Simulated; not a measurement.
# CsCdCl₃: electron bands

CsCdCl₃ in the cubic space group Pm3̄m; a = 5.200 Å. The bands below were calculated with the LDA functional (a plane-wave cutoff of 420 eV and 4 × 4 × 4 k-points). Dots are the computed points. Zero is the top of the valence band.

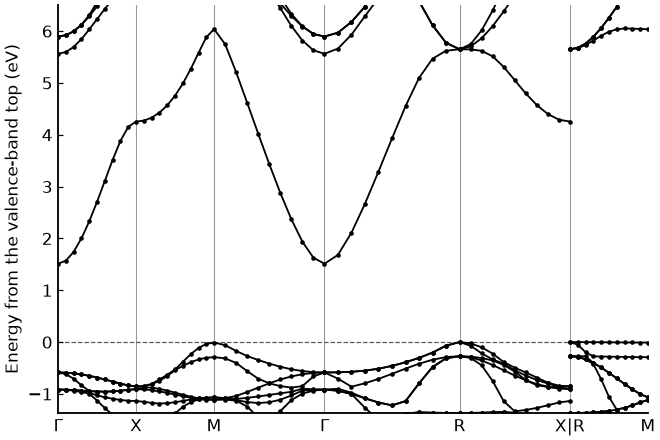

**Where on the path does the valence band peak?** At R. Another maximum, at M, lies only 9 meV lower.

**Where does the lowest empty state lie?** At Γ.

**Is the gap on this path direct, and how large is it?** Indirect, 1.51 eV; the smallest vertical gap is 2.10 eV.

LDA as a rule gives too small a gap, so the measured one is probably larger. Spin–orbit coupling isn't included.

Cost of the run (SCF and bands, LDA, CsCdCl3, 5 atoms, k-mesh 4×4×4, cutoff 420 eV): 13 s of wall time on 4 threads of Arm Neoverse V1, shared host.
